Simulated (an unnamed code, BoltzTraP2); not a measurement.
# Band extrema and thermoelectric coefficients of AgI

Aim: where do the bands of AgI have their extrema, how heavy are electrons and holes, and what Seebeck coefficient follows?

Program: the unnamed code. Level of theory: DFT LDA, scalar-relativistic, plane waves, PAW. Results are calculated unless marked as measured.

**1. Starting point**

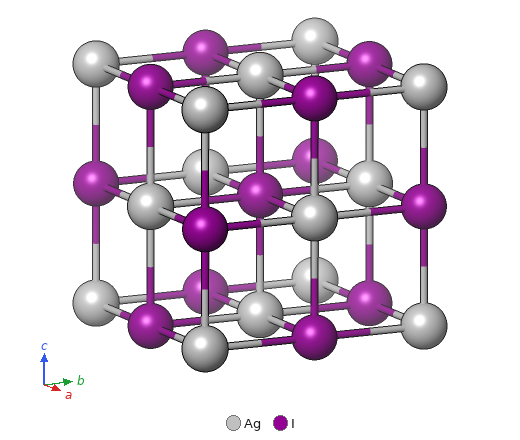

The starting structure, seen from a free direction (silver light grey, iodine purple). This picture shows the conventional cell, with its axes. Some periodic images of atoms are drawn too.

**2. A first look on a coarse mesh**

A cheap first run: it tells metal from semiconductor and sets the mesh and the occupations of what follows.

input.yaml reads:

```yaml
crystal:
  lattice:
    - [0.0, 3.0845, 3.0845]
    - [3.0845, 0.0, 3.0845]
    - [3.0845, 3.0845, 0.0]
  atoms:
    - { symbol: Ag, position: [0.0, 0.0, 0.0] }
    - { symbol: I, position: [0.5, 0.5, 0.5] }
kpoints:
  mp_grid: { grid: [6, 6, 6] }
hamiltonian:
  xc: lda
scf:
  occupations: { method: gaussian, width: 0.1 }
output:
  forces: true
  stress: true
  eigenvalues: true
```

Run with:

```console
> dft run input.yaml --threads 2 --pin off --max-ram 5120MiB --backend cpu --events-out ev --progress --plain --runs-dir out
```

Numbers of over 12 decimals in the logs are rounded to 6 here.

What it wrote:

```text
Engine: dft, x86_64-unknown-linux-gnu
Pseudopotentials: kind: paw
Pseudopotential: Ag, paw, valence charge 19, recommended cutoff 420 eV (normal), Ag.paw
Pseudopotential: I, paw, valence charge 17, recommended cutoff 420 eV (normal), I.paw
Functional definition: SPW92
  exchange = slater_x
  correlation = pw_c
Crystal: 2 atoms, lattice volume = 58.693 Å³
Basis set: ecut = 420 eV, 1139 PW (Γ)
Bands: 22, of which v1, the nominal top of the filled ones, is band 18 counted from 1 (17 counted from 0)
Symmetry: 48 space group operations
Space group: Fm-3m (ITA 225), of the structure as read, at distance tolerance 3.9e-5 Å
k-points: 16 of 216
Non-local potential: Ag, projectors of the file, l = 0: 3, l = 1: 2, l = 2: 2, l = 3: 1
Non-local potential: I, projectors of the file, l = 0: 2, l = 1: 2, l = 2: 2, l = 3: 2
PAW form: soft (Blöchl's): semilocal exchange-correlation on the pseudo side does not see the compensation charge
PAW frozen core: Ag, regenerated for the run's functional, and the local potential with it (the file was generated under x = pbe(κ = 0.804, μ = 0.219515), c = pbe(β = 0.066725))
PAW frozen core: I, regenerated for the run's functional, and the local potential with it (the file was generated under x = pbe(κ = 0.804, μ = 0.219515), c = pbe(β = 0.066725))
PAW one-centre angular grid: Ag, 590 points (default); XC on 64 Gauss nodes
PAW one-centre angular grid: I, 590 points (default); XC on 64 Gauss nodes
Initial density: superposition of atomic densities (neutral atoms: chi_scale 0, normalization atom), corrected by the library's trained network
Initial wavefunctions: pseudopotential atomic-orbital guess
Functional: x = slater, c = lda
SCF iter   1: F=—  HF=-14814.104492 eV  |F-HF|=—  |Δ(HF+E_count)|=         —  Δρ=8.23e-3  dr2=3.09e-2  ethr=1.77e-3  ⟨swp⟩=5.9  Hψ=1605  notcnv=0
preconditioner: auto → none  [insulator: Δε(μ)=0.443 eV  Ē_g=9.306 eV  σ=0.100 eV  W_gap=1.00  n_scr=14 (ndim 8)  ℏωp=20.6 eV  f_vac=0.054  D(μ)=0.00/eV (n_scr^D=0)  ε∞_Penn≈5.9]
SCF iter   2: F=—  HF=-14814.096421 eV  |F-HF|=—  |Δ(HF+E_count)|=   8.07e-3  Δρ=3.91e-3  dr2=5.84e-3  ethr=8.58e-5  ⟨swp⟩=2.0  Hψ=793  notcnv=0
SCF iter   3: F=—  HF=-14814.094855 eV  |F-HF|=—  |Δ(HF+E_count)|=   1.57e-3  Δρ=1.65e-3  dr2=6.98e-4  ethr=1.62e-5  ⟨swp⟩=2.0  Hψ=618  notcnv=0
SCF iter   4: F=—  HF=-14814.094732 eV  |F-HF|=—  |Δ(HF+E_count)|=   1.22e-4  Δρ=5.32e-4  dr2=7.07e-5  ethr=1.94e-6  ⟨swp⟩=2.1  Hψ=417  notcnv=0
SCF iter   5: F=—  HF=-14814.094727 eV  |F-HF|=—  |Δ(HF+E_count)|=   5.12e-6  Δρ=3.85e-5  dr2=7.39e-7  ethr=1.96e-7  ⟨swp⟩=1.1  Hψ=356  notcnv=0
SCF iter   6: F=-14814.094727 eV  HF=-14814.094727 eV  |F-HF|=2.75e-8  |Δ(HF+E_count)|=   6.00e-8  Δρ=8.00e-6  dr2=3.60e-8  ethr=2.78e-10  ⟨swp⟩=7.1  Hψ=1590  notcnv=0
SCF 1 converged in 6 iterations: F = -14814.094727 eV  dr2 = 3.60e-8
  greatest PAW one-centre occupation: 1.002 electrons in one spin orbital (limit 2), on the Ag atom at site 0 (counted from 0), in its partial waves of l = 0
SCF converged after 6 iterations
Free energy (F): -14814.094727 eV
Harris-Foulkes:  -14814.094727 eV  (|F-HF|=2.75e-8)
Internal energy: -14814.094724 eV  (E = F + TS)
E sigma→0 (E₀):  -14814.094725 eV
Entropy (-TS):   -0.000003 eV (-0.002 meV/atom)
Fermi energy:    8.760909 eV
--- Per-component energies (eV) ---
  E_band       = -713.991441
  E_kinetic    = 716.779543
  E_local      = -4752.269701  (includes V_loc(G=0)·N_el)
  E_nonlocal   = 3.720270
  E_hartree    = 2257.433502
  E_xc         = -308.719643
  E_vxc        = -360.312235  (∫ρ·V_xc dr)
  E_paw        = -8432.809735  (= ΣΔE_a)
  E_vpaw       = -836.781315  (= ΣTr[D̂ρ^β])
  E_aug_tail   = 0.000314  (compensation charges beyond the density's cutoff)
  E_ewald      = -4299.735297
  E_core_change = 1.506023  (= ΣΔE_core)
  E_smearing   = -0.000003  (= −TS)
  E_closure    = 0.000000  (closes the sum)
  Σ components = -14814.094727   (vs F -14814.094727, Δ=0.00e0)
--- Forces (eV/Å), atoms counted from 1 ---
  atom   1  Ag    -0.00000000     0.00000000    -0.00000000
  atom   2  I      0.00000000    -0.00000000    -0.00000000
  max |Σ_I F_I| component: 8.47e-29 eV/Å
--- Stress (GPa, compression-positive) ---
       -5.187847       0.000000      -0.000000
        0.000000      -5.187847       0.000000
       -0.000000      -0.000000      -5.187847
  P = ⅓ Tr σ = -5.1878 GPa (-51.878 kbar)
--- Band table (eV; the first three rows and the last of 16) ---
  k-point 0: bands = [... 14 lower, 5.3900, 7.2155, 7.2155, 7.2155, 9.2052, 16.6805, 16.6805, 16.6805]
  k-point 1: bands = [... 14 lower, 5.4354, 6.2193, 7.5889, 7.5889, 10.5454, 15.0827, 15.8396, 15.8396]
  k-point 2: bands = [... 14 lower, 5.5377, 5.8998, 8.2036, 8.2036, 11.7141, 14.1190, 14.3768, 14.3768]
  k-point 15: bands = [... 14 lower, 5.7314, 5.8446, 6.1044, 6.5278, 10.5986, 14.6770, 15.3446, 16.3092]
```

Elapsed: 4.6 s, on 2 threads of Intel Xeon Platinum 8259CL at 2.50GHz (Skylake/Cascade Lake), shared host; peak memory 0.37 GiB; 5.2 s of CPU time.

This step gave:

* free energy: -14814.0947 eV
* pressure: -5.188 GPa
* energy per atom: -7407.0474 eV
* volume per atom: 29.35 Å³
* VBM k: 0, 0, -0.5
* CBM k: 0, -0.5, -0.5
* gap on the ground-state mesh: 0.5166 eV
* direct gap on the ground-state mesh: 1.990 eV

The cell starts stretched (-5.2 GPa), and the mesh shows a gap of 0.52 eV.

**3. Relaxing the structure, smearing width 0.02 eV**

Band edges move by tens of meV for each per cent of volume, so cell and ions are relaxed before anything is read from the bands.

input.yaml, the sections that differ from step 2:

```yaml
kpoints:
  mp_grid: { grid: [10, 10, 10] }
scf:
  occupations: { method: gaussian, width: 0.02 }
output:
  forces: true
  stress: true
  eigenvalues: true
  write_density: true
  write_potential: true
  elf: true
  volumetric_format: npy
relax:
  adjacent_minimum: "off"
  f_tol: 0.005
  max_steps: 80
  cell: { stress_tol: 0.05 }
# crystal, hamiltonian: as in step 2
```

What it wrote:

```text
[...]
Crystal: 2 atoms, lattice volume = 58.693 Å³
Basis set: ecut = 420 eV, 1139 PW (Γ)
Bands: 22, of which v1, the nominal top of the filled ones, is band 18 counted from 1 (17 counted from 0)
Symmetry: 48 space group operations
[...]
k-points: 47 of 1000
[...]
SCF iter   1: F=—  HF=-14814.107854 eV  |F-HF|=—  |Δ(HF+E_count)|=         —  Δρ=8.28e-3  dr2=3.14e-2  ethr=1.77e-3  ⟨swp⟩=6.1  Hψ=4941  notcnv=0
[...]
SCF iter   6: F=-14814.097886 eV  HF=-14814.097886 eV  |F-HF|=2.24e-8  |Δ(HF+E_count)|=   9.36e-8  Δρ=7.88e-6  dr2=3.16e-8  ethr=2.78e-10  ⟨swp⟩=10.8  Hψ=7312  notcnv=0
SCF 1 converged in 6 iterations: F = -14814.097886 eV  dr2 = 3.16e-8
[...]
relax step   1: F+E_penalty+E_count = -14814.09788572 eV  Δ(F+E_penalty+E_count) = +0.000e0 eV  max|allowed force component| = 2.781e-29 eV/Å  Δτ_max = 0.0000 Å  P = -5.224 GPa  Ω = 58.693 Å³  (6 SCF iters, dr2 threshold 1.00e-7 eV, accepted)
Crystal: 2 atoms, lattice volume = 50.371 Å³
Basis set: ecut = 420 eV, 941 PW (Γ)
[...]
iter 1 solved again at ethr=2.42e-5 eV; its pass at ethr=3.10e-3 eV (dr2=8.70e-3 eV) is discarded
[...]
SCF iter   6: F=-14814.234768 eV  HF=-14814.234768 eV  |F-HF|=1.51e-9  |Δ(HF+E_count)|=   2.20e-7  Δρ=3.20e-6  dr2=2.86e-9  ethr=5.56e-10  ⟨swp⟩=10.1  Hψ=6977  notcnv=0
SCF 2 converged in 6 iterations: F = -14814.234768 eV  dr2 = 2.86e-9
relax step   2: F+E_penalty+E_count = -14814.23476812 eV  Δ(F+E_penalty+E_count) = -1.369e-1 eV  max|allowed force component| = 1.427e-29 eV/Å  Δτ_max = 0.0000 Å  P = +1.112 GPa  Ω = 50.371 Å³  energy of the carried Pulay correction = +1.607e-3 eV  (6 SCF iters, dr2 threshold 2.00e-7 eV, accepted)
Crystal: 2 atoms, lattice volume = 51.656 Å³
Basis set: ecut = 420 eV, 965 PW (Γ)
[...]
SCF iter   5: F=-14814.237423 eV  HF=-14814.237423 eV  |F-HF|=1.43e-9  |Δ(HF+E_count)|=   3.11e-7  Δρ=4.60e-6  dr2=5.39e-9  ethr=5.56e-10  ⟨swp⟩=7.5  Hψ=7469  notcnv=0
SCF 3 converged in 5 iterations: F = -14814.237423 eV  dr2 = 5.39e-9
relax step   3: F+E_penalty+E_count = -14814.23742349 eV  Δ(F+E_penalty+E_count) = -2.655e-3 eV  max|allowed force component| = 8.908e-30 eV/Å  Δτ_max = 0.0000 Å  P = -0.345 GPa  Ω = 51.656 Å³  energy of the carried Pulay correction = +1.343e-3 eV  (5 SCF iters, dr2 threshold 2.00e-7 eV, accepted)
[...]
relax step   4: F+E_penalty+E_count = -14814.23783698 eV  Δ(F+E_penalty+E_count) = -4.135e-4 eV  max|allowed force component| = 3.418e-30 eV/Å  Δτ_max = 0.0000 Å  P = -0.014 GPa  Ω = 51.345 Å³  energy of the carried Pulay correction = +1.407e-3 eV  (3 SCF iters, dr2 threshold 2.00e-7 eV, accepted)
[...]
SCF iter   6: F=-14814.236353 eV  HF=-14814.236353 eV  |F-HF|=1.82e-12  |Δ(HF+E_count)|=  7.28e-11  Δρ=1.26e-7  dr2=2.11e-12  ethr=1.00e-12  ⟨swp⟩=5.1  Hψ=5790  notcnv=0
SCF 5 converged in 6 iterations: F = -14814.236353 eV  dr2 = 2.11e-12
relax step   5: F+E_penalty+E_count = -14814.23635291 eV  Δ(F+E_penalty+E_count) = +1.484e-3 eV  max|allowed force component| = 4.569e-30 eV/Å  Δτ_max = 0.0000 Å  P = -0.017 GPa  Ω = 51.345 Å³  stress off target by 1.75e-2 GPa  SCF on the basis re-selected at this cell (its energy is not comparable with the rows above)  (6 SCF iters)
basis re-selected at this cell: Δ(F+E_penalty+E_count) = +1.484e-3 eV, ΔP = -0.004 GPa vs the last step (what re-selecting the basis moved, of the pressure what is left beyond the Pulay correction that the steps carried, after the strain that the cell walked since its last selection, with what the two solves' SCF thresholds leave and, on support functions, any second-order correction that the steps lacked; it is no m [...]
SCF converged after 6 iterations
Free energy (F): -14814.236353 eV
[...]
Internal energy: -14814.236353 eV  (E = F + TS)
E sigma→0 (E₀):  -14814.236353 eV
Fermi energy:    11.019501 eV
[...]
--- Stress (GPa, compression-positive) ---
       -0.017476       0.000000       0.000000
        0.000000      -0.017476      -0.000000
       -0.000000       0.000000      -0.017476
  P = ⅓ Tr σ = -0.0175 GPa (-0.175 kbar)
--- Band table (eV; the first three rows and the last of 47) ---
  k-point 0: bands = [... 14 lower, 7.1942, 9.2813, 9.2813, 9.2813, 11.8258, 19.0543, 19.0543, 19.0543]
  k-point 1: bands = [... 14 lower, 7.2157, 8.7019, 9.4802, 9.4802, 12.5185, 18.0488, 18.8392, 18.8392]
  k-point 2: bands = [... 14 lower, 7.2843, 8.0294, 9.9263, 9.9263, 13.6042, 17.1255, 17.8795, 17.8795]
  k-point 46: bands = [... 14 lower, 7.7270, 7.8132, 7.9519, 8.4874, 13.5807, 17.2412, 17.2534, 18.4832]
--- Relaxed structure (4 steps of the walk, 4 accepted, 1 SCFs on fresh bases) ---
  F+E_penalty+E_count = -14814.23635291 eV   max|allowed force component| = 4.569e-30 eV/Å   (the final SCF, on the basis selected at the relaxed cell)
  cell:  # Å, volume = 51.3451 Å³
    - [0, 2.950007, 2.950007]
    - [2.950007, 0, 2.950007]
    - [2.950007, 2.950007, 0]
  atoms:
    - { symbol: Ag, position: [0, 0, 0] }
    - { symbol: I, position: [0.5, 0.5, 0.5] }
```

Wall time 7.6 s (2 threads); peak memory 0.45 GiB.

Step by step:

| step | energy less that of the first step (eV) | largest force component (eV/Å) | pressure (GPa) | volume (Å³) |
| --- | --- | --- | --- | --- |
| 1 | 0.0000 | 0.0000 | -5.22 | 58.69 |
| 2 | -0.1369 | 0.0000 | 1.11 | 50.37 |
| 3 | -0.1395 | 0.0000 | -0.35 | 51.66 |
| 4 | -0.1400 | 0.0000 | -0.01 | 51.35 |
| 5* | -0.1385 | 0.0000 | -0.02 | 51.35 |

Relaxation steps marked * repeat the geometry before them on a plane-wave basis chosen anew for their cell, so energy and pressure can jump there.

The run keeps the 48 symmetry operations that it works with, so distortions that break them were not tested.

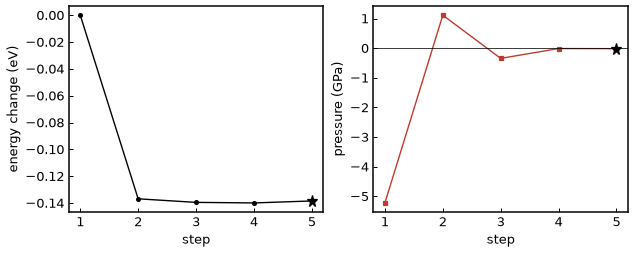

Energy and pressure along the relaxation. Stars mark steps on a basis chosen anew.

```csv
"conventional cell, symmetrised",before,after,change
a (Å),6.169,5.900,-4.4 %
b (Å),6.169,5.900,-4.4 %
c (Å),6.169,5.900,-4.4 %
volume (Å³/atom),29.35,25.67,-12.5 %
```

The relaxed structure:

```xyz
2
Lattice="0.0000 2.9500 2.9500 2.9500 0.0000 2.9500 2.9500 2.9500 0.0000" Properties=species:S:1:pos:R:3 pbc="T T T"
Ag    0.0000    0.0000    0.0000
I     2.9500    2.9500    2.9500
```

Numbers from this step:

* free energy: -14814.2364 eV
* pressure: -0.01748 GPa
* energy per atom: -7407.1182 eV
* volume per atom: 25.67 Å³
* gap on the ground-state mesh: 0.1575 eV
* direct gap on the ground-state mesh: 2.544 eV

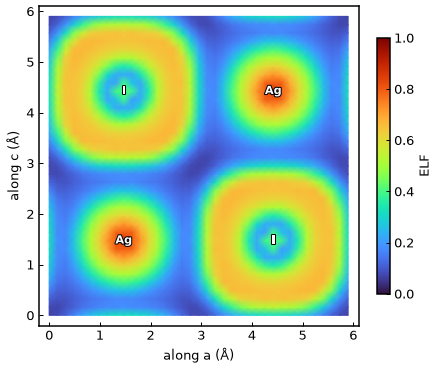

ELF in the ac plane of the conventional cell at fractional y = 0.000, with atoms of Ag and I within 0.2 Å of it. It is the smooth field of the valence electrons, not physical close to the nuclei. The map starts off the cell's origin, so that atoms lie inside it.

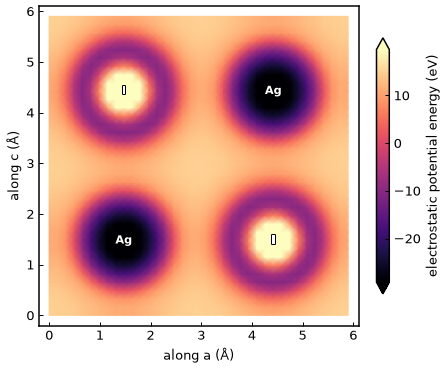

Electrostatic potential energy in the ac plane of the conventional cell at fractional y = 0.000, with atoms of Ag and I within 0.2 Å of it. With pseudopotentials it is smooth inside the atoms' cores, unlike the true potential. The map starts off the cell's origin, so that atoms lie inside it.

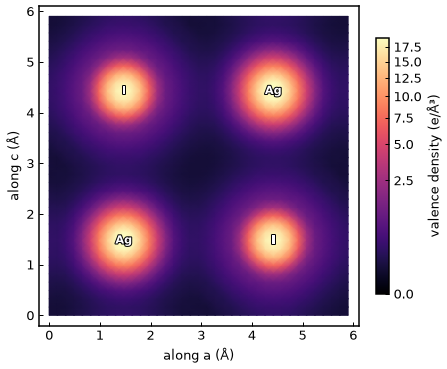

Valence density in the ac plane of the conventional cell at fractional y = 0.000, with atoms of Ag and I within 0.2 Å of it. It is the smooth field of the valence electrons, not physical close to the nuclei. The map starts off the cell's origin, so that atoms lie inside it. The colour scale is stretched toward low values.

The cell shrank by 12.5 % in volume.

**4. Relaxation, smearing width 0.01 eV**

This relaxation starts from the cell in which the run before ended, with a plane-wave basis chosen for that cell.

input.yaml, the sections that differ from step 3:

```yaml
crystal:
  lattice:
    - [0.0, 2.9500071592, 2.9500071592]
    - [2.9500071592, 0.0, 2.9500071592]
    - [2.9500071592, 2.9500071592, 0.0]
  atoms:
    - { symbol: Ag, position: [0.0, 0.0, 0.0] }
    - { symbol: I, position: [0.5, 0.5, 0.5] }
scf:
  occupations: { method: gaussian, width: 0.01 }
output:
  forces: true
  stress: true
  eigenvalues: true
# kpoints, hamiltonian, relax: as in step 3
```

What it wrote:

```text
[...]
Crystal: 2 atoms, lattice volume = 51.345 Å³
Basis set: ecut = 420 eV, 965 PW (Γ)
Bands: 22, of which v1, the nominal top of the filled ones, is band 18 counted from 1 (17 counted from 0)
Symmetry: 48 space group operations
[...]
k-points: 47 of 1000
[...]
k-point 46: bands = [... 14 lower, 7.7270, 7.8132, 7.9519, 8.4874, 13.5807, 17.2412, 17.2534, 18.4832]
--- Relaxed structure (1 steps of the walk, 1 accepted, 1 SCFs on fresh bases) ---
[...]
cell:  # Å, volume = 51.3451 Å³
    - [0.0, 2.9500071592, 2.9500071592]
    - [2.9500071592, 0.0, 2.9500071592]
    - [2.9500071592, 2.9500071592, 0.0]
  atoms:
    - { symbol: Ag, position: [0.0, 0.0, 0.0] }
    - { symbol: I, position: [0.500000, 0.500000, 0.500000] }
[key lines of the parts left out:]
SCF converged after 5 iterations
Free energy (F): -14814.236353 eV
Fermi energy:    11.018602 eV
P = ⅓ Tr σ = -0.0175 GPa (-0.175 kbar)
```

It took 3.1 s on 2 threads; peak memory 0.43 GiB; 5.7 s of CPU time.

Little changed from the start: no atom moved by 0.005 Å and no cell edge by 0.1 %.

**5. Tighter thresholds**

The runs that follow take small differences, which need a base closer to rest than an ordinary relaxation gives.

Changes to input.yaml since step 4:

```diff
@@ -20,4 +20,4 @@
   adjacent_minimum: "off"
-  f_tol: 0.005
-  max_steps: 80
-  cell: { stress_tol: 0.05 }
+  f_tol: 0.001
+  max_steps: 60
+  cell: { stress_tol: 0.01 }
```

What it wrote:

```text
[...]
Crystal: 2 atoms, lattice volume = 51.345 Å³
Basis set: ecut = 420 eV, 965 PW (Γ)
Bands: 22, of which v1, the nominal top of the filled ones, is band 18 counted from 1 (17 counted from 0)
Symmetry: 48 space group operations
[...]
k-points: 47 of 1000
[...]
k-point 46: bands = [... 14 lower, 7.7348, 7.8206, 7.9592, 8.4949, 13.5906, 17.2501, 17.2632, 18.4930]
--- Relaxed structure (2 steps of the walk, 2 accepted, 1 SCFs on fresh bases) ---
[...]
cell:  # Å, volume = 51.3200 Å³
    - [0, 2.949527, 2.949527]
    - [2.949527, 0, 2.949527]
    - [2.949527, 2.949527, 0]
  atoms:
    - { symbol: Ag, position: [0, 0, 0] }
    - { symbol: I, position: [0.5, 0.5, 0.5] }
[key lines of the parts left out:]
SCF converged after 5 iterations
Free energy (F): -14814.236352 eV
Fermi energy:    11.027506 eV
P = ⅓ Tr σ = 0.0098 GPa (0.098 kbar)
```

Run time: 4.3 s. Hardware: 2 threads; peak memory 0.43 GiB; 8 s of CPU time.

Little changed from the start: no atom moved by 0.005 Å and no cell edge by 0.1 %.

Numbers from this step:

```
pressure                            : 0.009801 GPa
volume per atom                     : 25.66 Å³
gap on the ground-state mesh        : 0.1561 eV
direct gap on the ground-state mesh : 2.547 eV
```

(Continued in part 2 of 3.)

[Launcher and loader lines and one remark on files are left out of these logs.]

[Logs are printed without paths, hosts, clocks, repeated set-up lines and the standing remarks that a program may print on its own settings, such as how far it seeks lower states.]

[Hosts, paths, dates, database ids (printed as entryN), source tags and the programs' standing remarks are cut or masked in the printed files.]
